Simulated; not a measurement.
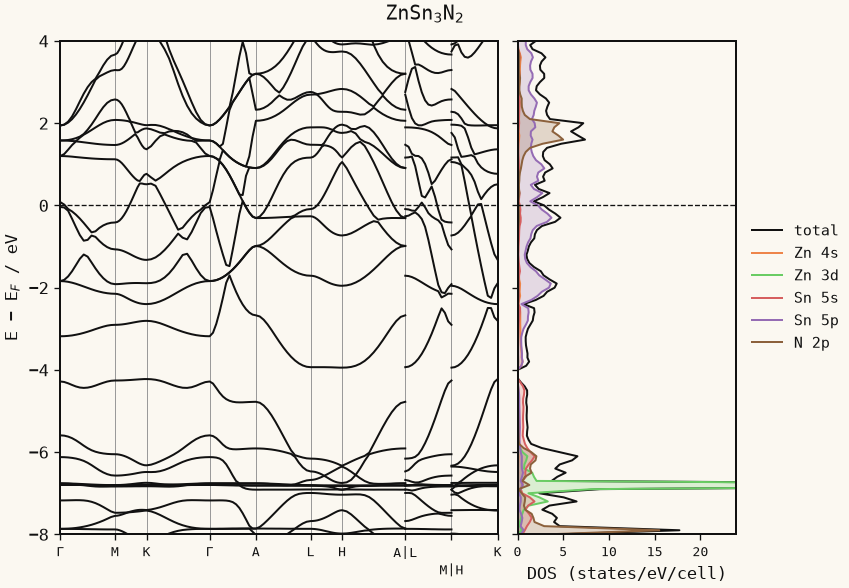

Band structure and density of states. Energies are counted from the Fermi level. The partial curves are projected on Löwdin-orthogonalised atomic shells.

Structure: ZnSn3N2, space group P-6m2 (No. 187), 6 atoms in the cell.

Method: DFT PBE, scalar-relativistic, plane waves, PAW, no spin polarisation, 12×12×8 k mesh.

Does this material conduct, going by its bands?

A metal: 2 bands cross the Fermi level along this path.

Where is the centre of the Zn 3d band?

Over the range shown, the centre of the Zn 3d weight lies 6.8 eV below the Fermi level, and the shell is essentially full.

What carries the states at the Fermi level?

By projected weight, the states within 0.3 eV of the Fermi level are Sn 5p (80 %).

What is the density of states at the Fermi level?

The density of states at the Fermi level isn't well fixed here: it changes fast, and within 0.3 eV it runs from 1.8 to 4.7 per eV and cell.

The structure is an invented one, so it need not be a known or stable phase.

Cost: the PBE single point behind this (6 atoms in its input) took 5.3 min of wall time on one thread of Intel Xeon Platinum 8259CL (Skylake/Cascade Lake), with a peak memory of 1 GiB. The host was shared, so the time is rough. The program was a development build.
